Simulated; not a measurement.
**AlIn2N3 (Cmc2_1) as a reference phase**

A reference phase for chemical potentials: AlIn2N3 (Cmc2_1).

Main program and level: unnamed code; plane-wave PAW DFT, PBEsol; relaxation of a reference phase for chemical potentials; PAW set soft_1.

### Step 1. Set-up

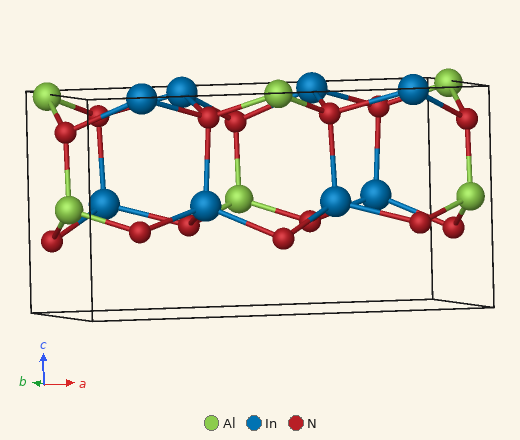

Start, viewed slightly off an axis; aluminium green, indium blue, nitrogen red. This picture shows the conventional cell, with its axes. Some periodic images of atoms are drawn too.

Structure file:

```xyz
12
Lattice="5.1481 -2.9629 0.0000 5.1481 2.9629 0.0000 0.0000 0.0000 5.5000" Properties=species:S:1:pos:R:3 pbc="T T T"
Al    5.1481    0.9408    2.6907
Al    5.1481   -0.9408    5.4407
In    6.8146   -1.9344    2.6792
In    3.4816   -1.9344    2.6792
In    3.4816    1.9344    5.4292
In    6.8146    1.9344    5.4292
N     6.7019   -1.8841    4.8710
N     3.5943   -1.8841    4.8710
N     3.5943    1.8841    2.1210
N     6.7019    1.8841    2.1210
N     5.1481    0.7784    4.6050
N     5.1481   -0.7784    1.8550
```

### Step 2. Reference phase

Cell and atoms are relaxed together, until forces and stress fall under their thresholds.

File pbesol/input.yaml:

```yaml
crystal:
  lattice:
    - [5.1481021, -2.962873, 0.0]
    - [5.1481021, 2.962873, 0.0]
    - [0.0, 0.0, 5.500038]
  atoms:
    - { symbol: Al, position: [0.341243, 0.658757, 0.489218] }
    - { symbol: Al, position: [0.658757, 0.341243, 0.989218] }
    - { symbol: In, position: [0.988295, 0.335413, 0.487121] }
    - { symbol: In, position: [0.664587, 0.011705, 0.487121] }
    - { symbol: In, position: [0.011705, 0.664587, 0.987121] }
    - { symbol: In, position: [0.335413, 0.988295, 0.987121] }
    - { symbol: "N", position: [0.968855, 0.332959, 0.885637] }
    - { symbol: "N", position: [0.667041, 0.031145, 0.885637] }
    - { symbol: "N", position: [0.031145, 0.667041, 0.385637] }
    - { symbol: "N", position: [0.332959, 0.968855, 0.385637] }
    - { symbol: "N", position: [0.368643, 0.631357, 0.837266] }
    - { symbol: "N", position: [0.631357, 0.368643, 0.337266] }
basis:
  ecutwfc: 420
  xc_grid: 2
hamiltonian:
  xc: pbesol
  pseudopotentials: { kind: paw, paw: { folder: soft_1 }, xc_functional: pbe }
kpoints:
  mp_grid: { grid: [5, 5, 5] }
scf:
  occupations: { method: fermi_dirac, width: 0.01 }
  max_iter: 150
output:
  forces: true
  stress: true
relax:
  f_tol: 0.01
  max_steps: 60
  cell: {}
checkpoint:
  write: "../pbesol.run"
  compress: false
  write_wavefunctions: false
  write_every: 100000
```

The run is started by

```sh
$ dft run input.yaml --threads 4 --pin off --max-ram 7536MiB --backend cpu --events-out ev --progress --plain --runs-dir out
```

Numbers of over 12 decimals in the logs are rounded to 6 here.

Output:

```text
[... repeated set-up lines and file paths are left out, and long positions are rounded to six places ...]
Engine: dft, aarch64-unknown-linux-gnu
Pseudopotentials: kind: paw
Pseudopotential: Al, paw, valence charge 3, recommended cutoff 420 eV (normal), soft_1/Al.paw
Pseudopotential: In, paw, valence charge 13, recommended cutoff 420 eV (normal), soft_1/In.paw
Pseudopotential: N, paw, valence charge 5, recommended cutoff 420 eV (normal), soft_1/N.paw
Functional definition: PBEsol
  exchange = pbesol_x
  correlation = pbesol_c
Crystal: 12 atoms, lattice volume = 167.786 Å³
Basis set: ecut = 420 eV, 3247 PW (Γ), exchange–correlation on 80×80×80 points (8 copies of the dense FFT grid, shifted against one another)
Bands: 56, of which v1, the nominal top of the filled ones, is band 44 counted from 1 (43 counted from 0)
Symmetry: 4 space group operations
Space group: Cmc21 (ITA 36), of the structure as read, at distance tolerance 5.5e-5 Å
k-points: 27 of 125 (time reversal used)
Non-local potential: Al, projectors of the file, l = 0: 2, l = 1: 2, l = 2: 1
Non-local potential: In, projectors of the file, l = 0: 2, l = 1: 2, l = 2: 2, l = 3: 1
Non-local potential: N, projectors of the file, l = 0: 2, l = 1: 2, l = 2: 1
PAW form: soft (Blöchl's): semilocal exchange-correlation on the pseudo side does not see the compensation charge
PAW frozen core: Al, regenerated for the run's functional, and the local potential with it (the file was generated under x = pbe(κ = 0.804, μ = 0.219515), c = pbe(β = 0.066725))
PAW frozen core: In, regenerated for the run's functional, and the local potential with it (the file was generated under x = pbe(κ = 0.804, μ = 0.219515), c = pbe(β = 0.066725))
PAW frozen core: N, regenerated for the run's functional, and the local potential with it (the file was generated under x = pbe(κ = 0.804, μ = 0.219515), c = pbe(β = 0.066725))
PAW one-centre angular grid: Al, 110 points (default); XC on 64 Gauss nodes
PAW one-centre angular grid: In, 590 points (default); XC on 64 Gauss nodes
PAW one-centre angular grid: N, 110 points (default); XC on 64 Gauss nodes
Initial density: superposition of atomic densities (chi_scale 0.1, normalization cell, long waves kept (reshape's long-wave potential 0.07 eV rms))
Initial wavefunctions: pseudopotential atomic-orbital guess
Functional: x = pbesol(κ = 0.804, μ = 0.123457), c = pbesol(β = 0.046)
SCF iter   1: F=—  HF=-25431.120113 eV  |F-HF|=—  |Δ(HF+E_count)|=         —  Δρ=7.86e-2  dr2=1.33e1  ethr=3.10e-3  ⟨swp⟩=6.1  Hψ=5820  notcnv=0  defer=18
preconditioner: auto → Resta (q_TF=auto, 2.450 Å⁻¹)  ε∞=4.3  [insulator: Δε(μ)=1.662 eV  Ē_g=14.744 eV  σ=0.010 eV  W_gap=1.00  n_scr=46 (ndim 8)  ℏωp=26.9 eV  f_vac=0.000  D(μ)=0.00/eV (n_scr^D=0)  ε∞_Penn≈4.3]
SCF iter   2: F=—  HF=-25428.241095 eV  |F-HF|=—  |Δ(HF+E_count)|=    2.88e0  Δρ=3.72e-2  dr2=2.80e0  ethr=3.10e-3  ⟨swp⟩=2.3  Hψ=2424  notcnv=0  defer=136
SCF iter   3: F=—  HF=-25427.479926 eV  |F-HF|=—  |Δ(HF+E_count)|=   7.61e-1  Δρ=7.21e-3  dr2=8.61e-2  ethr=3.10e-3  ⟨swp⟩=2.0  Hψ=2048  notcnv=0  defer=136
SCF iter   4: F=—  HF=-25427.471339 eV  |F-HF|=—  |Δ(HF+E_count)|=   8.59e-3  Δρ=1.27e-3  dr2=2.69e-3  ethr=9.79e-5  ⟨swp⟩=2.7  Hψ=2439  notcnv=0  defer=133
SCF iter   5: F=—  HF=-25427.472931 eV  |F-HF|=—  |Δ(HF+E_count)|=   1.59e-3  Δρ=3.19e-4  dr2=2.09e-4  ethr=3.06e-6  ⟨swp⟩=3.0  Hψ=2758  notcnv=0  defer=133
SCF iter   6: F=—  HF=-25427.472989 eV  |F-HF|=—  |Δ(HF+E_count)|=   5.74e-5  Δρ=8.36e-5  dr2=9.76e-6  ethr=2.37e-7  ⟨swp⟩=2.0  Hψ=2399  notcnv=0  defer=133
SCF iter   7: F=—  HF=-25427.472921 eV  |F-HF|=—  |Δ(HF+E_count)|=   6.76e-5  Δρ=2.01e-5  dr2=5.85e-7  ethr=1.11e-8  ⟨swp⟩=2.0  Hψ=2408  notcnv=0  defer=133
SCF iter   8: F=-25427.472921 eV  HF=-25427.472921 eV  |F-HF|=8.08e-10  |Δ(HF+E_count)|=   7.67e-8  Δρ=4.11e-6  dr2=2.67e-8  ethr=1.14e-10  ⟨swp⟩=4.0  Hψ=5182  notcnv=0
SCF 1 converged in 8 iterations: F = -25427.472921 eV  dr2 = 2.67e-8
  greatest PAW one-centre occupation: 0.984 electrons in one spin orbital (limit 2), on the In atom at site 2 (counted from 0), in its partial waves of l = 2
relax step   1: F+E_penalty+E_count = -25427.47292115 eV  Δ(F+E_penalty+E_count) = +0.000e0 eV  max|allowed force component| = 1.490e-1 eV/Å  Δτ_max = 0.0000 Å  P = -4.600 GPa  Ω = 167.786 Å³  (8 SCF iters, dr2 threshold 1.00e-7 eV, accepted)
[... the SCF cycles and remarks between the steps are left out from here to the last step ...]
relax step   2: F+E_penalty+E_count = -25427.55886749 eV  Δ(F+E_penalty+E_count) = -8.595e-2 eV  max|allowed force component| = 9.495e-2 eV/Å  Δτ_max = 0.0168 Å  P = +0.118 GPa  Ω = 162.572 Å³  energy of the carried Pulay correction = +6.881e-3 eV  (6 SCF iters, dr2 threshold 1.20e-6 eV, accepted)
relax step   3: F+E_penalty+E_count = -25427.56055193 eV  Δ(F+E_penalty+E_count) = -1.684e-3 eV  max|allowed force component| = 3.232e-2 eV/Å  Δτ_max = 0.0052 Å  P = -0.115 GPa  Ω = 162.801 Å³  energy of the carried Pulay correction = +6.574e-3 eV  (6 SCF iters, dr2 threshold 5.63e-7 eV, accepted)
relax step   4: F+E_penalty+E_count = -25427.56091187 eV  Δ(F+E_penalty+E_count) = -3.599e-4 eV  max|allowed force component| = 3.223e-3 eV/Å  Δτ_max = 0.0021 Å  P = -0.021 GPa  Ω = 162.702 Å³  energy of the carried Pulay correction = +6.706e-3 eV  (6 SCF iters, dr2 threshold 7.06e-8 eV, accepted)
relax step   5: F+E_penalty+E_count = -25427.55520545 eV  Δ(F+E_penalty+E_count) = +5.706e-3 eV  max|allowed force component| = 3.196e-3 eV/Å  Δτ_max = 0.0000 Å  P = -0.090 GPa  Ω = 162.702 Å³  stress off target by 1.10e-1 GPa  SCF on the basis re-selected at this cell (its energy is not comparable with the rows above)  (6 SCF iters)
relax step   6: F+E_penalty+E_count = -25427.55536071 eV  Δ(F+E_penalty+E_count) = -1.553e-4 eV  max|allowed force component| = 1.023e-3 eV/Å  Δτ_max = 0.0007 Å  P = -0.002 GPa  Ω = 162.610 Å³  energy of the carried Pulay correction = +1.223e-4 eV  (6 SCF iters, dr2 threshold 3.04e-8 eV, accepted)
iter 1 solved again at ethr=4.83e-8 eV; its pass at ethr=3.10e-3 eV (dr2=4.25e-5 eV) is discarded
SCF iter   1: F=—  HF=-25427.555298 eV  |F-HF|=—  |Δ(HF+E_count)|=         —  Δρ=3.31e-6  dr2=4.01e-9  ethr=4.83e-8  ⟨swp⟩=4.6  Hψ=10752  notcnv=0
eigensolver tolerance schedule: the retry pair's looser diagonalisation over-reported the residual by 10594.47 of it (diagonalisation noise at 0.20 of the residual, at the tolerance the schedule requests for it); [...]
SCF iter   2: F=—  HF=-25427.555207 eV  |F-HF|=—  |Δ(HF+E_count)|=   9.06e-5  Δρ=1.66e-6  dr2=1.03e-9  ethr=4.56e-12  ⟨swp⟩=3.0  Hψ=3277  notcnv=0
SCF iter   3: F=—  HF=-25427.555207 eV  |F-HF|=—  |Δ(HF+E_count)|=  8.19e-10  Δρ=8.29e-7  dr2=2.29e-10  ethr=1.18e-12  ⟨swp⟩=2.0  Hψ=1864  notcnv=0
iter 4 did not close the SCF: its close was put off for the readings that it lacked (scf_convergence_deferred on its scf_iter line)
SCF iter   4: F=-25427.555207 eV  HF=-25427.555207 eV  |F-HF|=0.00e0  |Δ(HF+E_count)|=  3.46e-10  Δρ=1.18e-7  dr2=9.22e-12  ethr=1.00e-12  ⟨swp⟩=1.0  Hψ=1512  notcnv=0
iter 5 did not close the SCF: its close was put off for the readings that it lacked (scf_convergence_deferred on its scf_iter line)
SCF iter   5: F=-25427.555207 eV  HF=-25427.555207 eV  |F-HF|=7.28e-12  |Δ(HF+E_count)|=    0.00e0  Δρ=2.52e-8  dr2=7.69e-13  ethr=1.00e-12  ⟨swp⟩=1.0  Hψ=1512  notcnv=0
iter 6 did not close the SCF: its close was put off for the readings that it lacked (scf_convergence_deferred on its scf_iter line)
SCF iter   6: F=-25427.555207 eV  HF=-25427.555207 eV  |F-HF|=3.64e-12  |Δ(HF+E_count)|=  7.28e-12  Δρ=9.35e-9  dr2=8.31e-14  ethr=1.00e-12  ⟨swp⟩=1.0  Hψ=1512  notcnv=0
iter 7 did not close the SCF: its close was put off for the readings that it lacked (scf_convergence_deferred on its scf_iter line)
SCF iter   7: F=-25427.555207 eV  HF=-25427.555207 eV  |F-HF|=7.28e-12  |Δ(HF+E_count)|=  7.28e-12  Δρ=3.75e-9  dr2=1.12e-14  ethr=1.00e-12  ⟨swp⟩=1.0  Hψ=1512  notcnv=0
SCF iter   8: F=-25427.555207 eV  HF=-25427.555207 eV  |F-HF|=3.64e-12  |Δ(HF+E_count)|=  3.64e-12  Δρ=1.30e-9  dr2=1.38e-15  ethr=1.00e-12  ⟨swp⟩=1.0  Hψ=3132  notcnv=0
SCF 7 converged in 8 iterations: F = -25427.555207 eV  dr2 = 1.38e-15
relax step   7: F+E_penalty+E_count = -25427.55520745 eV  Δ(F+E_penalty+E_count) = +1.533e-4 eV  max|allowed force component| = 1.025e-3 eV/Å  Δτ_max = 0.0000 Å  P = -0.003 GPa  Ω = 162.610 Å³  stress off target by 1.00e-2 GPa  SCF on the basis re-selected at this cell (its energy is not comparable with the rows above)  (8 SCF iters)
basis re-selected at this cell: Δ(F+E_penalty+E_count) = +1.533e-4 eV, ΔP = -0.001 GPa vs the last step (what re-selecting the basis moved, of the pressure what is left beyond the Pulay correction that the steps carried, after the strain that the cell walked [...]
SCF converged after 8 iterations
Free energy (F): -25427.555207 eV
Harris-Foulkes:  -25427.555207 eV  (|F-HF|=3.64e-12)
Internal energy: -25427.555207 eV  (E = F + TS)
E sigma→0 (E₀):  -25427.555207 eV
Fermi energy:    9.405160 eV
--- Per-component energies (eV) ---
  E_band       = 25.555430
  E_kinetic    = 1698.559431
  E_local      = -5400.925483  (includes V_loc(G=0)·N_el)
  E_nonlocal   = 1550.018792
  E_hartree    = 2147.051533
  E_xc         = -993.196147
  E_vxc        = -865.560562  (∫ρ·V_xc dr)
  E_paw        = -18214.198335  (= ΣΔE_a)
  E_vpaw       = -1250.645089  (= ΣTr[D̂ρ^β])
  E_aug_tail   = 0.005276  (compensation charges beyond the density's cutoff)
  E_ewald      = -6216.020759
  E_core_change = 1.150485  (= ΣΔE_core)
  E_smearing   = -0.000000  (= −TS)
  E_closure    = -0.000000  (closes the sum)
  Σ components = -25427.555207   (vs F -25427.555207, Δ=0.00e0)
--- Forces (eV/Å), atoms counted from 1 ---
  atom   1  Al    -0.00000000     0.00102471    -0.00007321
  atom   2  Al     0.00000000    -0.00102471    -0.00007321
  atom   3  In     0.00016815    -0.00012760    -0.00005581
  atom   4  In    -0.00016815    -0.00012760    -0.00005581
  atom   5  In    -0.00016815     0.00012760    -0.00005581
  atom   6  In     0.00016815     0.00012760    -0.00005581
  atom   7  N     -0.00083131     0.00025578    -0.00021682
  atom   8  N      0.00083131     0.00025578    -0.00021682
  atom   9  N      0.00083131    -0.00025578    -0.00021682
  atom  10  N     -0.00083131    -0.00025578    -0.00021682
  atom  11  N      0.00000000     0.00079759     0.00062025
  atom  12  N      0.00000000    -0.00079759     0.00062025
  max |Σ_I F_I| component: 3.58e-6 eV/Å
--- Stress (GPa, compression-positive) ---
       -0.010047       0.000000       0.000000
        0.000000      -0.000249       0.000000
        0.000000       0.000000       0.001230
  P = ⅓ Tr σ = -0.0030 GPa (-0.030 kbar)
--- Relaxed structure (5 steps of the walk, 5 accepted, 2 SCFs on fresh bases) ---
  F+E_penalty+E_count = -25427.55520745 eV   max|allowed force component| = 1.025e-3 eV/Å   (the final SCF, on the basis selected at the relaxed cell)
  cell:  # Å, volume = 162.6095 Å³
    - [5.093767, -2.931404, 0.0]
    - [5.093767, 2.931404, 0.0]
    - [0.0, 0.0, 5.445043]
  atoms:
    - { symbol: Al, position: [0.340726, 0.659274, 0.489278] }
    - { symbol: Al, position: [0.659274, 0.340726, 0.989278] }
    - { symbol: In, position: [0.988437, 0.335531, 0.487258] }
    - { symbol: In, position: [0.664469, 0.011563, 0.487258] }
    - { symbol: In, position: [0.011563, 0.664469, 0.987258] }
    - { symbol: In, position: [0.335531, 0.988437, 0.987258] }
    - { symbol: N, position: [0.970486, 0.332770, 0.884878] }
    - { symbol: N, position: [0.667230, 0.029514, 0.884878] }
    - { symbol: N, position: [0.029514, 0.667230, 0.384878] }
    - { symbol: N, position: [0.332770, 0.970486, 0.384878] }
    - { symbol: N, position: [0.367210, 0.632790, 0.838450] }
    - { symbol: N, position: [0.632790, 0.367210, 0.338450] }
```

Elapsed: 43 s, on 4 threads of Arm Neoverse V1, shared host; peak memory 0.59 GiB; 2.8 min of CPU time.

Step by step:

```csv
step,energy less that of the first step (eV),largest force component (eV/Å),pressure (GPa),volume (Å³)
1,0.0000,0.1490,-4.60,167.79
2,-0.0859,0.0949,0.12,162.57
3,-0.0876,0.0323,-0.11,162.80
4,-0.0880,0.0032,-0.02,162.70
5,-0.0823,0.0032,-0.09,162.70
6,-0.0824,0.0010,0.00,162.61
7*,-0.0823,0.0010,0.00,162.61
```

Relaxation steps marked * repeat the geometry before them on a plane-wave basis chosen anew for their cell, so energy and pressure can jump there. The log counts 2 steps on a newly chosen plane-wave basis, not all of them marked here; energy and pressure can jump at such steps.

Forces are held to the 4 operations that the run works with; a distortion that breaks them can't arise in this run.

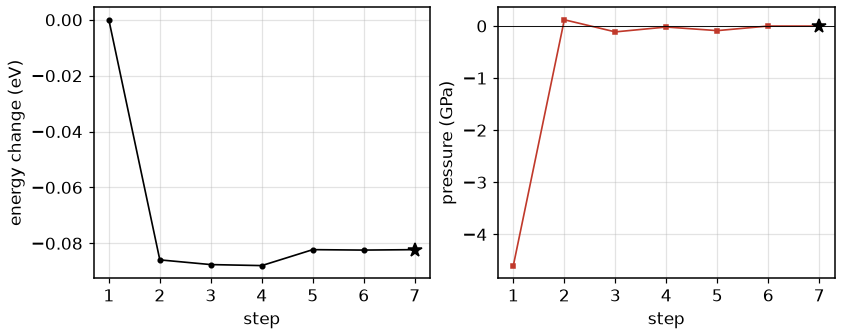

Energy and pressure along the relaxation. Stars mark steps on a basis chosen anew.

```csv
"conventional cell, symmetrised",before,after,change
a (Å),10.296,10.188,-1.1 %
b (Å),5.926,5.863,-1.1 %
c (Å),5.500,5.445,-1.0 %
volume (Å³/atom),13.98,13.55,-3.1 %
```

The atoms that moved most (Å, as changes of fractional coordinates times the final cell):

```csv
atom,dx,dy,dz,length
N12,0.000,-0.008,0.006,0.011
N11,0.000,0.008,0.006,0.011
N8,-0.007,-0.005,-0.004,0.010
N9,-0.007,0.005,-0.004,0.010
N7,0.007,-0.005,-0.004,0.010
N10,0.007,0.005,-0.004,0.010
```

Final coordinates:

```xyz
12
Lattice="5.0938 -2.9314 0.0000 5.0938 2.9314 0.0000 0.0000 0.0000 5.4450" Properties=species:S:1:pos:R:3 pbc="T T T"
Al    5.0938    0.9338    2.6641
Al    5.0938   -0.9338    5.3867
In    6.7440   -1.9139    2.6531
In    3.4435   -1.9139    2.6531
In    3.4435    1.9139    5.3757
In    6.7440    1.9139    5.3757
N     6.6385   -1.8694    4.8182
N     3.5491   -1.8694    4.8182
N     3.5491    1.8694    2.0957
N     6.6385    1.8694    2.0957
N     5.0938    0.7785    4.5654
N     5.0938   -0.7785    1.8429
```

This step gave:

| Item | Value |
| --- | --- |
| energy per atom on the program's zero | -2118.9629 eV |

The relaxation ends with a largest force component of 0.0010 eV/Å and a pressure of 0.00 GPa.

### Step 3. Outcome

- formation energy from Al (fcc), In (body-centred tetragonal) and N (N2 molecule): -0.475 eV/atom
- volume per atom, start and end: 13.98 and 13.55 Å³
- cell vectors at the end, lengths: 5.877, 5.877, 5.445 Å

What this shows: The cell shrank by 3.1 % in volume. From the first step to the last the energy fell by 0.082 eV, across changes of basis, and the largest move was 0.011 Å (N12 and 1 other atom alike). The energy per atom is on the program's own zero and has a meaning only in differences between runs alike.

[Logs are printed without paths, hosts, clocks, repeated set-up lines and the standing remarks that a program may print on its own settings, such as how far it seeks lower states.]

[Elemental Th, Pa, Ac and Ra were run at their measured lattice, without relaxation.]

[Hosts, paths, dates, database ids (printed as entryN), source tags and the programs' standing remarks are cut or masked in the printed files.]
